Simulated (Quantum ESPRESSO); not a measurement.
## SiC (6H polytype, cell built by hand): band edges, effective masses and transport

Aim: where do the bands of SiC (6H polytype, cell built by hand) have their extrema, how heavy are electrons and holes, and what Seebeck coefficient follows?

Calculated with Quantum ESPRESSO 7.5; DFT PBEsol, scalar-relativistic, plane waves, GBRV ultrasoft pseudopotentials.

The experiments to compare with:

“Charge spill-out and work function of few-layer graphene on SiC(0001)” (2018, arxiv:1806.04908) quotes from earlier work for SiC, 6H (bulk crystal, literature): band gap (indirect gap, experimental literature value) 3.03 eV [Literature value cited in passing in the theory part; temperature and measurement method …].

Report form: the programs' logs are mostly left out.

### Step 1. Starting point

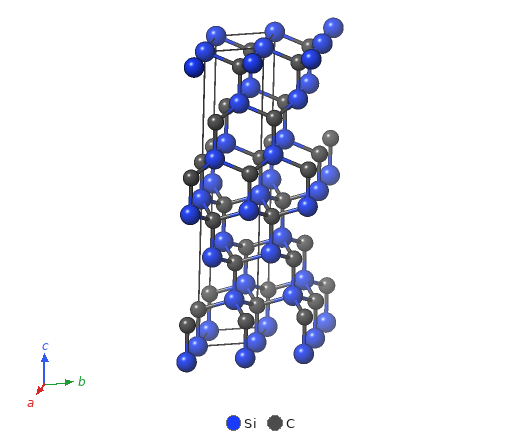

The starting structure, seen slightly off an axis (silicon blue, carbon dark grey). 2×2×1 cells are drawn. Bonds to atoms that aren't drawn are left out. Some periodic images of atoms are drawn too.

Coordinates:

```cif
data_structure
_symmetry_space_group_name_H-M 'P 1'
_symmetry_Int_Tables_number 1
_cell_length_a 3.0810
_cell_length_b 3.0810
_cell_length_c 15.0938
_cell_angle_alpha 90.000
_cell_angle_beta 90.000
_cell_angle_gamma 120.000
_cell_volume 124.08
loop_
_atom_site_label
_atom_site_type_symbol
_atom_site_fract_x
_atom_site_fract_y
_atom_site_fract_z
_atom_site_occupancy
Si1 Si 0.00000 0.00000 0.00000 1
Si2 Si 0.33333 0.66667 0.16667 1
Si3 Si 0.66667 0.33333 0.33333 1
Si4 Si 0.00000 0.00000 0.50000 1
Si5 Si 0.66667 0.33333 0.66667 1
Si6 Si 0.33333 0.66667 0.83333 1
C7 C 0.00000 0.00000 0.12500 1
C8 C 0.33333 0.66667 0.29167 1
C9 C 0.66667 0.33333 0.45833 1
C10 C 0.00000 0.00000 0.62500 1
C11 C 0.66667 0.33333 0.79167 1
C12 C 0.33333 0.66667 0.95833 1
```

### Step 2. A first look on a coarse mesh

A cheap first run: it tells metal from semiconductor and sets the mesh and the occupations of what follows.

Input file probe.in:

```
&control
   calculation = 'scf'
   prefix = 'x'
   outdir = './tmp'
   pseudo_dir = './pseudo'
   tprnfor = .true.
   tstress = .true.
   verbosity = 'high'
/
&system
   ibrav = 0
   nat = 12
   ntyp = 2
   ecutwfc = 45.0
   ecutrho = 270.0
   occupations = 'smearing'
   smearing = 'gaussian'
   degauss = 0.01
/
&electrons
   conv_thr = 1.0d-07
   mixing_beta = 0.7
   electron_maxstep = 100
/
ATOMIC_SPECIES
 Si     28.0850  Si.upf
 C      12.0110  C.upf
CELL_PARAMETERS angstrom
     3.081000000    0.000000000    0.000000000
    -1.540500000    2.668224000    0.000000000
     0.000000000    0.000000000   15.093756000
ATOMIC_POSITIONS crystal
 Si     0.000000000   0.000000000   0.000000000
 Si     0.333333000   0.666667000   0.166667000
 Si     0.666667000   0.333333000   0.333333000
 Si     0.000000000   0.000000000   0.500000000
 Si     0.666667000   0.333333000   0.666667000
 Si     0.333333000   0.666667000   0.833333000
 C      0.000000000   0.000000000   0.125000000
 C      0.333333000   0.666667000   0.291667000
 C      0.666667000   0.333333000   0.458333000
 C      0.000000000   0.000000000   0.625000000
 C      0.666667000   0.333333000   0.791667000
 C      0.333333000   0.666667000   0.958333000
K_POINTS automatic
 6 6 2 0 0 0
```

Command:

```
$ OMP_NUM_THREADS=1 mpirun -n 4 pw.x -nk 4 -in probe.in > probe.out
```

Wall time 14 s (4 MPI ranks of Arm Neoverse V1, shared host); peak memory 0.15 GiB.

A gap read on the k-mesh alone can miss the band edges.

This step gave:

| Quantity | Value |
| --- | --- |
| free energy | -1720.3293 eV |
| energy per atom | -143.3608 eV |
| volume per atom | 10.34 Å³ |
| pressure | -0.1763 GPa |
| gap on the ground-state mesh | 1.914 eV |

Force by atom:

```csv
atom,x (eV/Å),y (eV/Å),z (eV/Å),size
Si1,0.000,0.000,-0.047,0.047
Si2,0.000,0.000,-0.056,0.056
Si3,0.000,0.000,-0.054,0.054
Si4,0.000,0.000,-0.047,0.047
Si5,0.000,0.000,-0.056,0.056
Si6,0.000,0.000,-0.054,0.054
C7,0.000,0.000,0.150,0.150
C8,0.000,0.000,0.039,0.039
C9,0.000,0.000,-0.032,0.032
C10,0.000,0.000,0.150,0.150
C11,0.000,0.000,0.039,0.039
C12,0.000,0.000,-0.032,0.032
```

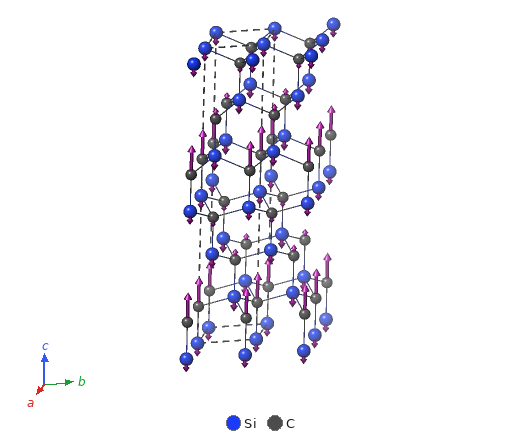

Force as arrows, the longest 0.150 eV/Å. Bonds to atoms that aren't drawn are left out. 2×2×1 cells are drawn. Some periodic images of atoms are drawn too.

The cell starts near rest (-0.2 GPa), and the mesh shows a gap of 1.91 eV.

### Step 3. Relaxation

Gaps and masses hang on the geometry, which is therefore relaxed at this level first.

relax.in, as its differences from probe.in of step 2:

```diff
@@ -1,3 +1,3 @@
 &control
-   calculation = 'scf'
+   calculation = 'vc-relax'
    prefix = 'x'
@@ -7,3 +7,5 @@
    tstress = .true.
-   verbosity = 'high'
+   forc_conv_thr = 2.0d-05
+   etot_conv_thr = 1.0d-07
+   nstep = 40
 /
@@ -15,10 +17,14 @@
    ecutrho = 270.0
-   occupations = 'smearing'
-   smearing = 'gaussian'
-   degauss = 0.01
+   occupations = 'fixed'
+   nbnd = 26
 /
 &electrons
-   conv_thr = 1.0d-07
+   conv_thr = 1.0d-11
    mixing_beta = 0.7
    electron_maxstep = 100
+/
+&ions
+/
+&cell
+   press_conv_thr = 0.1
 /
@@ -45,2 +51,2 @@
 K_POINTS automatic
- 6 6 2 0 0 0
+ 9 9 2 0 0 0
```

Command:

```
$ OMP_NUM_THREADS=1 mpirun -n 4 pw.x -nk 4 -in relax.in > relax.out
```

It took 1.9 min on 4 MPI ranks; peak memory 0.16 GiB.

Little changed from the start: no atom moved by 0.005 Å and no cell edge by 0.1 %.

Numbers from this step:

```yaml
free_energy: -1720.3636 eV
energy_per_atom: -143.3636 eV
volume_per_atom: 10.33 Å³
pressure: 0 GPa
gap_on_the_ground_state_mesh: 2.006 eV
```

### Step 4. Ground state

The self-consistent density of the unstrained cell, on which its band runs build.

Input file scf.in:

```
&control
   calculation = 'scf'
   prefix = 'x'
   outdir = './tmp'
   pseudo_dir = './pseudo'
   tprnfor = .true.
   tstress = .true.
/
&system
   ibrav = 0
   nat = 12
   ntyp = 2
   ecutwfc = 45.0
   ecutrho = 270.0
   occupations = 'fixed'
   nbnd = 26
/
&electrons
   conv_thr = 1.0d-12
   mixing_beta = 0.7
   electron_maxstep = 100
/
ATOMIC_SPECIES
 Si     28.0850  Si.upf
 C      12.0110  C.upf
CELL_PARAMETERS angstrom
     3.078603845    0.000000000    0.000000000
    -1.539301922    2.666149138    0.000000000
     0.000000000    0.000000000   15.105109465
ATOMIC_POSITIONS crystal
 Si     0.000000000   0.000000000  -0.000035801
 Si     0.333333333   0.666666667   0.166686323
 Si     0.666666667   0.333333333   0.333180140
 Si     0.000000000   0.000000000   0.499964199
 Si     0.666666667   0.333333333   0.666686323
 Si     0.333333333   0.666666667   0.833180140
 C      0.000000000   0.000000000   0.125313510
 C      0.333333333   0.666666667   0.291681486
 C      0.666666667   0.333333333   0.458174342
 C      0.000000000   0.000000000   0.625313510
 C      0.666666667   0.333333333   0.791681486
 C      0.333333333   0.666666667   0.958174342
K_POINTS automatic
 9 9 2 0 0 0
```

Command:

```
$ OMP_NUM_THREADS=1 mpirun -n 4 pw.x -nk 4 -in scf.in > scf.out
```

Run time: 29 s. Hardware: 4 MPI ranks; peak memory 0.15 GiB.

At this level the gap is 2.01 eV on the k-mesh of the self-consistent run, which can miss the band edges.

### Step 5. Bands over the whole zone

A mesh of 18×18×4 points at fixed density shows where the extrema lie and feeds the interpolation.

nscf.in, as its differences from scf.in of step 4:

```diff
@@ -1,3 +1,4 @@
 &control
-   calculation = 'scf'
+  verbosity = 'high'
+   calculation = 'nscf'
    prefix = 'x'
@@ -5,6 +6,5 @@
    pseudo_dir = './pseudo'
-   tprnfor = .true.
-   tstress = .true.
 /
 &system
+  nbnd = 42
    ibrav = 0
@@ -15,5 +15,6 @@
    occupations = 'fixed'
-   nbnd = 26
 /
 &electrons
+  diago_full_acc = .true.
+  diago_thr_init = 1.0d-9
    conv_thr = 1.0d-12
@@ -43,2 +44,2 @@
 K_POINTS automatic
- 9 9 2 0 0 0
+ 18 18 4 0 0 0
```

Command:

```
$ OMP_NUM_THREADS=1 mpirun -n 4 pw.x -nk 4 -in nscf.in > nscf.out
```

Elapsed: 97 s, on 4 MPI ranks; peak memory 0.1 GiB; 6.5 min of CPU time.

Numbers from this step:

- gap on the band mesh: 1.915 eV

### Step 6. Bands along a path

The levels are followed along a path through the zone.

A path through the symmetry points, for the eye.

bands.in, as its differences from nscf.in of step 5:

```diff
@@ -2,3 +2,3 @@
   verbosity = 'high'
-   calculation = 'nscf'
+   calculation = 'bands'
    prefix = 'x'
@@ -43,3 +43,12 @@
  C      0.333333333   0.666666667   0.958174342
-K_POINTS automatic
- 18 18 4 0 0 0
+K_POINTS crystal
+ 75
+   0.000000000  0.000000000  0.000000000 1
+   0.062500000  0.000000000  0.000000000 1
+   0.125000000  0.000000000  0.000000000 1
+   0.187500000  0.000000000  0.000000000 1
+   0.250000000  0.000000000  0.000000000 1
+   0.312500000  0.000000000  0.000000000 1
+   0.375000000  0.000000000  0.000000000 1
+   0.437500000  0.000000000  0.000000000 1
+      [... 67 more points cut here ...]
```

Command:

```
$ OMP_NUM_THREADS=1 mpirun -n 4 pw.x -nk 4 -in bands.in > bands.out
```

Wall time 68 s (4 MPI ranks); peak memory 0.1 GiB; 4.5 min of CPU time.

The electronic bands at the labelled points (eV, zero at the Fermi or highest occupied level of the dense run; v1 is the highest filled band, c1 the lowest empty one):

```csv
point,v4,v3,v2,v1,c1,c2,c3,c4
Γ,-0.30,-0.04,0.00,0.00,5.13,5.29,5.71,6.22
M,-1.83,-1.80,-1.68,-1.11,1.92,2.11,3.10,3.79
K,-3.20,-2.23,-2.09,-2.09,3.37,3.37,3.67,4.99
Γ,-0.30,-0.04,0.00,0.00,5.13,5.29,5.71,6.22
A,-0.10,-0.10,-0.10,-0.10,5.19,5.19,5.94,5.94
L,-1.73,-1.73,-1.32,-1.32,1.96,1.96,3.33,3.33
H,-2.67,-2.67,-2.28,-2.28,3.55,3.55,4.25,4.25
A,-0.10,-0.10,-0.10,-0.10,5.19,5.19,5.94,5.94
jump to L,-1.73,-1.73,-1.32,-1.32,1.96,1.96,3.33,3.33
M,-1.83,-1.80,-1.68,-1.11,1.92,2.11,3.10,3.79
jump to H,-2.67,-2.67,-2.28,-2.28,3.55,3.55,4.25,4.25
K,-3.20,-2.23,-2.09,-2.09,3.37,3.37,3.67,4.99
```

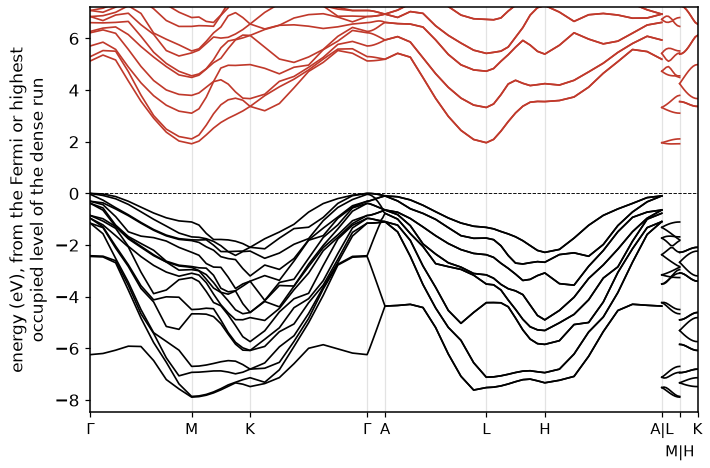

Electronic bands along the path; lines of filled and empty bands in two colours.

The path shows an indirect gap of 1.92 eV (valence top at Γ, conduction bottom between L and M). The least direct gap is 3.03 eV.

### Step 7. Search between mesh points

An extremum need not lie on a mesh point. Small steps around each candidate give slope and curvature, and a Newton step moves towards the true extremum.

Edit bands.in of step 6 so:

```diff
@@ -44,11 +44,21 @@
 K_POINTS crystal
- 75
-   0.000000000  0.000000000  0.000000000 1
-   0.062500000  0.000000000  0.000000000 1
-   0.125000000  0.000000000  0.000000000 1
-   0.187500000  0.000000000  0.000000000 1
-   0.250000000  0.000000000  0.000000000 1
-   0.312500000  0.000000000  0.000000000 1
-   0.375000000  0.000000000  0.000000000 1
-   0.437500000  0.000000000  0.000000000 1
-      [... 67 more points cut here ...]
+ 19
+   0.000000000 -0.500000000  0.250000000 1
+   0.025476511 -0.512738255  0.250000000 1
+   0.000000000 -0.477936695  0.250000000 1
+   0.000000000 -0.500000000  0.375000000 1
+   0.018014613 -0.493406194  0.250000000 1
+   0.018014613 -0.524608419  0.250000000 1
+   0.018014613 -0.509007307  0.338388348 1
+   0.018014613 -0.509007307  0.161611652 1
+   0.000000000 -0.484398887  0.338388348 1
+   0.000000000 -0.484398887  0.161611652 1
+  -0.025476511 -0.487261745  0.250000000 1
+   0.000000000 -0.522063305  0.250000000 1
+   0.000000000 -0.500000000  0.125000000 1
+  -0.018014613 -0.506593806  0.250000000 1
+  -0.018014613 -0.475391580  0.250000000 1
+  -0.018014613 -0.490992693  0.161611652 1
+  -0.018014613 -0.490992693  0.338388348 1
+   0.000000000 -0.515601113  0.161611652 1
+   0.000000000 -0.515601113  0.338388348 1
```

Wall time 17 s (4 MPI ranks); peak memory 0.1 GiB; 66 s of CPU time.

### Step 8. Search between mesh points

Input file bands.in:

```
&control
  verbosity = 'high'
   calculation = 'bands'
   prefix = 'x'
   outdir = './tmp'
   pseudo_dir = './pseudo'
/
&system
  nbnd = 42
   ibrav = 0
   nat = 12
   ntyp = 2
   ecutwfc = 45.0
   ecutrho = 270.0
   occupations = 'fixed'
/
&electrons
  diago_full_acc = .true.
  diago_thr_init = 1.0d-9
   conv_thr = 1.0d-12
   mixing_beta = 0.7
   electron_maxstep = 100
/
ATOMIC_SPECIES
 Si     28.0850  Si.upf
 C      12.0110  C.upf
CELL_PARAMETERS angstrom
     3.078603845    0.000000000    0.000000000
    -1.539301922    2.666149138    0.000000000
     0.000000000    0.000000000   15.105109465
ATOMIC_POSITIONS crystal
 Si     0.000000000   0.000000000  -0.000035801
 Si     0.333333333   0.666666667   0.166686323
 Si     0.666666667   0.333333333   0.333180140
 Si     0.000000000   0.000000000   0.499964199
 Si     0.666666667   0.333333333   0.666686323
 Si     0.333333333   0.666666667   0.833180140
 C      0.000000000   0.000000000   0.125313510
 C      0.333333333   0.666666667   0.291681486
 C      0.666666667   0.333333333   0.458174342
 C      0.000000000   0.000000000   0.625313510
 C      0.666666667   0.333333333   0.791681486
 C      0.333333333   0.666666667   0.958174342
K_POINTS crystal
 19
   0.000000000 -0.500000000  0.210005490 1
   0.008492170 -0.504246085  0.210005490 1
   0.000000000 -0.492645565  0.210005490 1
   0.000000000 -0.500000000  0.251672156 1
   0.006004871 -0.497802065  0.210005490 1
   0.006004871 -0.508202806  0.210005490 1
   0.006004871 -0.503002435  0.239468272 1
   0.006004871 -0.503002435  0.180542707 1
   0.000000000 -0.494799629  0.239468272 1
   0.000000000 -0.494799629  0.180542707 1
  -0.008492170 -0.495753915  0.210005490 1
   0.000000000 -0.507354435  0.210005490 1
   0.000000000 -0.500000000  0.168338823 1
  -0.006004871 -0.502197935  0.210005490 1
  -0.006004871 -0.491797193  0.210005490 1
  -0.006004871 -0.496997564  0.180542707 1
  -0.006004871 -0.496997564  0.239468272 1
   0.000000000 -0.505200371  0.180542707 1
   0.000000000 -0.505200371  0.239468272 1
```

The job ended after 15 s (4 MPI ranks; peak memory 0.1 GiB; 60 s of CPU time).

### Step 9. Effective masses

Central differences along 13 directions give the curvature at each extremum. Two step lengths are used, which the caption names.

Edit bands.in of step 8 so:

```diff
@@ -44,21 +44,11 @@
 K_POINTS crystal
- 19
-   0.000000000 -0.500000000  0.210005490 1
-   0.008492170 -0.504246085  0.210005490 1
-   0.000000000 -0.492645565  0.210005490 1
-   0.000000000 -0.500000000  0.251672156 1
-   0.006004871 -0.497802065  0.210005490 1
-   0.006004871 -0.508202806  0.210005490 1
-   0.006004871 -0.503002435  0.239468272 1
-   0.006004871 -0.503002435  0.180542707 1
-   0.000000000 -0.494799629  0.239468272 1
-   0.000000000 -0.494799629  0.180542707 1
-  -0.008492170 -0.495753915  0.210005490 1
-   0.000000000 -0.507354435  0.210005490 1
-   0.000000000 -0.500000000  0.168338823 1
-  -0.006004871 -0.502197935  0.210005490 1
-  -0.006004871 -0.491797193  0.210005490 1
-  -0.006004871 -0.496997564  0.180542707 1
-  -0.006004871 -0.496997564  0.239468272 1
-   0.000000000 -0.505200371  0.180542707 1
-   0.000000000 -0.505200371  0.239468272 1
+ 106
+   0.000000000 -0.500000000  0.224823738 1
+   0.019599001 -0.509799500  0.224823738 1
+   0.000000000 -0.483026767  0.224823738 1
+   0.000000000 -0.500000000  0.320985852 1
+   0.013858586 -0.494927405  0.224823738 1
+   0.013858586 -0.518931181  0.224823738 1
+   0.013858586 -0.506929293  0.292820621 1
+   0.013858586 -0.506929293  0.156826856 1
+      [... 98 more points cut here ...]
```

It took 98 s on 4 MPI ranks; peak memory 0.1 GiB.

Numbers from this step:

```yaml
gap: 1.915 eV
least_direct_gap_at_the_extrema: 3.066 eV
```

Principal masses from central differences at 0.008 and 0.03 1/Å; none where several bands meet, where no mass tensor could be fitted or where the gap at the point is too small for a parabola; 0.04 and 0.08 1/Å away from Γ, extrapolated to zero step, since the plane-wave count jumps with k. Band extrema:

```csv
band,point,k1,k2,k3,valleys in the zone,degeneracy,E - E_VBM (eV),direct gap there (eV),m1 (m_e),m2 (m_e),m3 (m_e),DOS mass of one valley (m_e),conductivity mass (m_e),non-parabolicity (1/eV)
conduction,"(0,-0.5,0.22)",0,-0.5,0.2248,6,1,1.915,3.066,0.236,0.738,1.65,0.659,0.484,-
valence,Γ,0,0,0,1,2,0,5.127,-,-,-,-,-,-
```

Cartesian directions of the cell; blank where a level close by bends the branch within the step. Directional masses, by row:

```csv
band,point,branch from the edge,offset from the edge (eV),m along 100 (m_e),m along 010 (m_e),m along 001 (m_e),m along 110 (m_e),m along 101 (m_e),m along 011 (m_e),m along 111 (m_e)
conduction,"(0,-0.5,0.22)",1,0,0.236,0.739,1.65,0.358,0.413,1.02,0.484
valence,Γ,1,0,-,-,1.62,-,-,-,-
valence,Γ,2,0,0.305,0.305,1.62,0.305,0.515,0.515,0.419
valence,Γ,3,0.0361,1.51,1.51,0.203,1.51,0.358,0.358,0.481
```

The refined gap is 1.915 eV, 91 meV under the value on the ground-state mesh, which misses an extremum.

(Part 1 of 2 ends here.)

[Launcher and loader lines and one remark on files are left out of these logs.]

[Logs are printed without paths, hosts, clocks, repeated set-up lines and the standing remarks that a program may print on its own settings, such as how far it seeks lower states.]

[Hosts, paths, dates, database ids (printed as entryN), source tags and the programs' standing remarks are cut or masked in the printed files.]
